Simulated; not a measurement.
# SiCl (doublet): one geometry, many settings

What do other methods and options give for SiCl (doublet) at this geometry, and how long do they take?

The runs use an electronic-structure code, Gaussian basis; the settings change from run to run.

9 further runs of the same task are left out: 3 that didn't finish, 6 set aside as unsound or not needed. Runs told in other sessions of the task aren't counted.

### Step 1. The system

The geometry is a PBE0/def2-TZVP stationary point (not a proven minimum).

2 atoms, charge 0, spin multiplicity 2.

Atoms are counted from 1 here; the program's logs count them from 0.

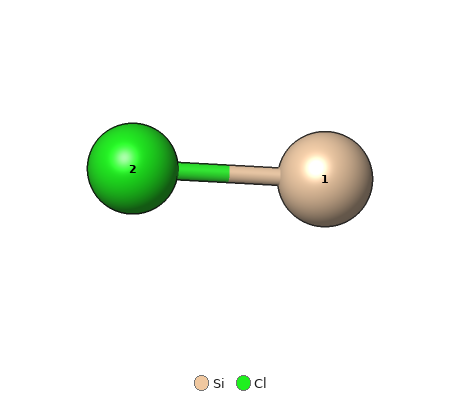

The structure; silicon light orange, chlorine green; atoms are numbered from 1 in the order of the file.

### Step 2. NEVPT2(1,9)/def2-SVPD

in.yaml reads:

```yaml
crystal:
  periodic: [false, false, false]
  atoms:
    - {symbol: Si, position_ang: [0.000000, 0.000000, 0.000000]}
    - {symbol: Cl, position_ang: [0.000000, 0.000000, 2.067100]}
basis:
  gaussian: {orbitals: def2-SVPD, point_charges: [{charge: 1.00, position_ang: [3.823, 0.966, 0.191]}]}
magnetization: {spin_polarized: false, initial_magnetization: 1}
correlation: {method: sc_nevpt2, electrons: outside_noble_gas, active_space: {window: {electrons: 1, orbitals: 9}}}
```

Run with:

```bash
$ dft run in.yaml --threads 1 --pin off --events-out ev --progress --plain --max-ram 2393MiB
```

Output:

```text
Functional definition: HF
  name "HF"
  cite "Fock, Z. Phys. 61, 126 (1930) doi:10.1007/BF01340294"
  parent pbe
  exchange = exact_x
  correlation = 0
475 factors; integrals over basis functions are off by at most 7.6e-4 eV
mean field evaluation 1: about -20358.8400 eV, gradient 1.1e1 eV
mean field evaluation 2: about -20358.8412 eV, gradient 1.1e1 eV
mean field evaluation 4: about -20359.4238 eV, gradient 1.1e0 eV
mean field evaluation 8: about -20359.4343 eV, gradient 2.9e-3 eV
mean field evaluation 16: about -20359.4340 eV, gradient 1.1e-1 eV
mean field evaluation 32: about -20359.1717 eV, gradient 4.2e0 eV
mean field -20359.43428045 eV, -748.1954096864 hartree, gradient 1.5e-6 eV, S^2 0.750000; 5 other end points of the search recorded, 0 dependent functions left out
reference -20359.43428045 eV, -748.1954096864 hartree; 16, 15 occupied and 35, 36 virtual orbitals, 475 factors
state -20359.43428045 eV, -748.1954096864 hartree
state -20359.43428045 eV, -748.1954096864 hartree; corrected -20365.19469571 eV, -748.4071010427 hartree
WARN: 8 active orbitals are nearly empty or full. The corrections depend on them more than the energy does, and are more stable in an active space without them
Total energy: -20365.19469571 eV, -748.4071010427 hartree
```

Wall time 2 s (1 thread of Arm Neoverse V1, shared host).

From the report: 9 determinants; active occupations 1.00, 0.00, 0.00, 0.00, 0.00, 0.00, 0.00, 0.00, 0.00. The report marks this result as in doubt.

### Step 3. CCSD on ROHF/aug-cc-pVDZ

in.yaml reads:

```yaml
crystal:
  periodic: [false, false, false]
  atoms:
    - {symbol: Si, position_ang: [0.000000, 0.000000, 0.000000]}
    - {symbol: Cl, position_ang: [0.000000, 0.000000, 2.067100]}
basis:
  gaussian: {orbitals: aug-cc-pVDZ}
magnetization: {spin_polarized: false, initial_magnetization: 1}
correlation: {method: ccsd, electrons: outside_noble_gas}
accuracy: high
output: {forces: true}
```

The command is unchanged.

Output, cut to the lines that bear on the results:

```text
Functional definition: HF
  name "HF"
  cite "Fock, Z. Phys. 61, 126 (1930) doi:10.1007/BF01340294"
  parent pbe
[...]
972 factors; integrals over basis functions are off by at most 3.6e-9 eV
[...]
mean field -20365.67764621 eV, -748.4248491461 hartree, gradient 6.9e-8 eV, S^2 0.750000; 2 other end points of the search recorded, 0 dependent functions left out
[...]
10 core orbitals not correlated: weight in the atoms' cores, before any rotation towards them, 1.000 or more for the frozen orbitals, at most 0.000 for the correlated occupied ones
reference -20365.67764621 eV, -748.4248491461 hartree; 6, 5 occupied and 38, 39 virtual orbitals, 972 factors
second order -5.71205684 eV of doubles, -0.06860507 eV of singles
cycle   1  -6.26438179 eV  change   -4.8e-1 eV  update   7.3e-2
[...]
cycle  21  -6.49945262 eV  change   4.7e-10 eV  update  6.2e-10
[...]
Total energy: -20372.17709883 eV, -748.6636996244 hartree
Atom 0 at     0.000000     0.000000     0.000000 Å, force    -0.000000     0.000000    -0.993718 eV/Å
Atom 1 at     0.000000     0.000000     2.067100 Å, force     0.000000    -0.000000     0.993718 eV/Å
Dipole moment:     0.000000    -0.000000    -0.190913 e Å
```

Wall time 11 s (1 thread of Arm Neoverse V1, shared host); peak memory 0.25 GiB.

From the report: correlation -6.4995 eV; T1 0.020; largest double amplitude 0.07.

### Step 4. MRCISD+Q(3,5)/cc-pVDZ

in.yaml reads:

```yaml
crystal:
  periodic: [false, false, false]
  atoms:
    - {symbol: Si, position_ang: [0.000000, 0.000000, 0.000000]}
    - {symbol: Cl, position_ang: [0.000000, 0.000000, 2.067100]}
basis:
  gaussian: {orbitals: cc-pVDZ}
magnetization: {spin_polarized: false, initial_magnetization: 1}
correlation: {method: fic_mrcisd_q, electrons: outside_noble_gas, active_space: {window: {electrons: 3, orbitals: 5}}}
```

Launched as before.

Output, cut to the lines that bear on the results:

```text
Functional definition: HF
  name "HF"
  cite "Fock, Z. Phys. 61, 126 (1930) doi:10.1007/BF01340294"
  parent pbe
[...]
379 factors; integrals over basis functions are off by at most 1.0e-3 eV
[...]
mean field -20365.55871688 eV, -748.4204785739 hartree, gradient 1.4e-6 eV, S^2 0.750000; 2 other end points of the search recorded, 0 dependent functions left out
reference -20365.55871688 eV, -748.4204785739 hartree; 16, 15 occupied and 20, 21 virtual orbitals, 379 factors
state -20366.50811461 eV, -748.4553682969 hartree
contracted CI cycle   1: correlation 0.00000000 eV, 0.0000000000 hartree, residual 1.82e1 eV
contracted CI cycle   2: correlation -4.74184914 eV, -0.1742597416 hartree, residual 2.31e0 eV
contracted CI cycle   3: correlation -4.85862912 eV, -0.1785513267 hartree, residual 7.36e-1 eV
contracted CI cycle   4: correlation -4.87048019 eV, -0.1789868455 hartree, residual 2.37e-1 eV
contracted CI cycle   5: correlation -4.87211101 eV, -0.1790467771 hartree, residual 9.32e-2 eV
contracted CI cycle   6: correlation -4.87231693 eV, -0.1790543445 hartree, residual 3.00e-2 eV
contracted CI cycle   7: correlation -4.87234025 eV, -0.1790552015 hartree, residual 1.11e-2 eV
contracted CI cycle   8: correlation -4.87234329 eV, -0.1790553133 hartree, residual 3.64e-3 eV
contracted CI cycle   9: correlation -4.87234362 eV, -0.1790553253 hartree, residual 1.28e-3 eV
state -20366.50811461 eV, -748.4553682969 hartree; corrected -20371.78764792 eV, -748.6493875676 hartree
Total energy: -20371.78764792 eV, -748.6493875676 hartree
```

Run time: 3.1 s. Hardware: 1 thread of Arm Neoverse V1, shared host.

From the report: 26 determinants; active occupations 1.92, 0.99, 0.06, 0.02, 0.01.

### Step 5. CCSD(T)/6-31G*

in.yaml reads:

```yaml
crystal:
  periodic: [false, false, false]
  atoms:
    - {symbol: Si, position_ang: [0.000000, 0.000000, 0.000000]}
    - {symbol: Cl, position_ang: [0.000000, 0.000000, 2.067100]}
basis:
  gaussian: {orbitals: "6-31G*"}
magnetization: {spin_polarized: true, initial_magnetization: 1}
hamiltonian: {xc: {name: PBE}}
correlation: {method: ccsd_t, electrons: valence, diis_vectors: 4}
accuracy: high
```

Launched as before.

Output, cut to the lines that bear on the results:

```text
Functional definition: PBE
  name "PBE"
  cite "Perdew, Burke & Ernzerhof, Phys. Rev. Lett. 77, 3865 (1996) doi:10.1103/PhysRevLett.77.3865"
  parent pbe
[...]
634 factors; integrals over basis functions are off by at most 3.3e-9 eV
[...]
mean field -20389.25161199 eV, -749.2911764096 hartree, gradient 2.5e-8 eV, S^2 0.752946; 4 other end points of the search recorded, 0 dependent functions left out
10 core orbitals not correlated: weight in the atoms' cores, before any rotation towards them, 1.000 or more for the frozen orbitals, at most 0.000 for the correlated occupied ones
reference -20364.09742732 eV, -748.3667771731 hartree; 6, 5 occupied and 22, 23 virtual orbitals, 634 factors
second order -5.26469751 eV of doubles, -0.22570686 eV of singles
cycle   1  -5.73897127 eV  change   -2.6e-1 eV  update   7.5e-2
[...]
cycle  22  -5.97002725 eV  change   1.1e-10 eV  update  4.4e-10
perturbative correction -0.18510351 eV, -0.0068024284 hartree
Total energy: -20370.25255808 eV, -748.5929740564 hartree
```

Run time: 4.2 s. Hardware: 1 thread of Arm Neoverse V1, shared host.

From the report: ⟨S²⟩ of the determinant 0.753 (pure doublet: 0.75); correlation -6.1551 eV; T1 0.017; largest double amplitude 0.08. The orbitals are Kohn-Sham ones, so correlation energy and T1 don't compare with those on Hartree-Fock orbitals.

### Step 6. CCSDTQ on UHF/STO-3G

in.yaml reads:

```yaml
crystal:
  periodic: [false, false, false]
  atoms:
    - {symbol: Si, position_ang: [0.000000, 0.000000, 0.000000]}
    - {symbol: Cl, position_ang: [0.000000, 0.000000, 2.067100]}
basis:
  gaussian: {orbitals: STO-3G}
magnetization: {spin_polarized: true, initial_magnetization: 1}
correlation: {method: ccsdtq, electrons: outside_noble_gas}
output: {forces: true}
```

Launched as before.

Output, cut to the lines that bear on the results:

```text
Functional definition: HF
  name "HF"
  cite "Fock, Z. Phys. 61, 126 (1930) doi:10.1007/BF01340294"
  parent pbe
[...]
292 factors; integrals over basis functions are off by at most 2.8e-8 eV
[...]
mean field -20140.87610412 eV, -740.1635448503 hartree, gradient 5.3e-6 eV, S^2 0.752659; 2 other end points of the search recorded, 0 dependent functions left out
10 core orbitals not correlated: weight in the atoms' cores, before any rotation towards them, 1.000 or more for the frozen orbitals, at most 0.000 for the correlated occupied ones
reference -20140.87610412 eV, -740.1635448503 hartree; 6, 5 occupied and 2, 3 virtual orbitals, 292 factors
second order -0.57844966 eV of doubles, -0.00000000 eV of singles
cycle   1  -0.71924515 eV  change   -1.4e-1 eV  update   5.5e-2
[...]
cycle  15  -0.87225873 eV  change   -8.3e-8 eV  update   3.7e-7
[...]
Total energy: -20141.74836285 eV, -740.1955997673 hartree
Atom 0 at     0.000000     0.000000     0.000000 Å, force     0.000000     0.000000    -1.453329 eV/Å
Atom 1 at     0.000000     0.000000     2.067100 Å, force     0.000000    -0.000000     1.453329 eV/Å
Dipole moment:    -0.000000     0.000000    -0.579080 e Å
```

Wall time 54 s (1 thread of Arm Neoverse V1, shared host); peak memory 0.32 GiB.

From the report: ⟨S²⟩ of the determinant 0.753 (pure doublet: 0.75); correlation -0.8723 eV; T1 0.011; largest double amplitude 0.08.

### Step 7. The runs in one table

Where basis and cores are those of an earlier UCCSDT(Q)/cc-pVDZ run (-20371.8531 eV), and the records show the same count of frozen orbitals and kind of state, the miss against it is given; a blank cell means that this couldn't be shown. † marks a result that the program doubts.

```csv
level,correlated,functions,energy (eV),from UCCSDT(Q) (meV),time
"NEVPT2(1,9)/def2-SVPD (beside a point charge) †",outside noble gas,51,-20365.1947,,2 s
CCSD on ROHF/aug-cc-pVDZ,outside noble gas,54,-20372.1771,,11 s
"MRCISD+Q(3,5)/cc-pVDZ",outside noble gas,36,-20371.7876,65.5,3.1 s
CCSD(T)/6-31G* (on PBE orbitals),valence,38,-20370.2526,,4.2 s
CCSDTQ on UHF/STO-3G,outside noble gas,18,-20141.7484,,54 s
```

### Step 8. What came out

| quantity | value |
| --- | --- |
| runs | 5 |
| quickest | NEVPT2(1,9)/def2-SVPD (beside a point charge) †, 2 s |
| slowest | CCSDTQ on UHF/STO-3G, 54 s |

In words: Total energies in different bases, with other cores or another treatment of relativity can't be set against each other. CCSDTQ on UHF/STO-3G took 27 times as long as NEVPT2(1,9)/def2-SVPD (beside a point charge) †; the jobs differ in more than the method.
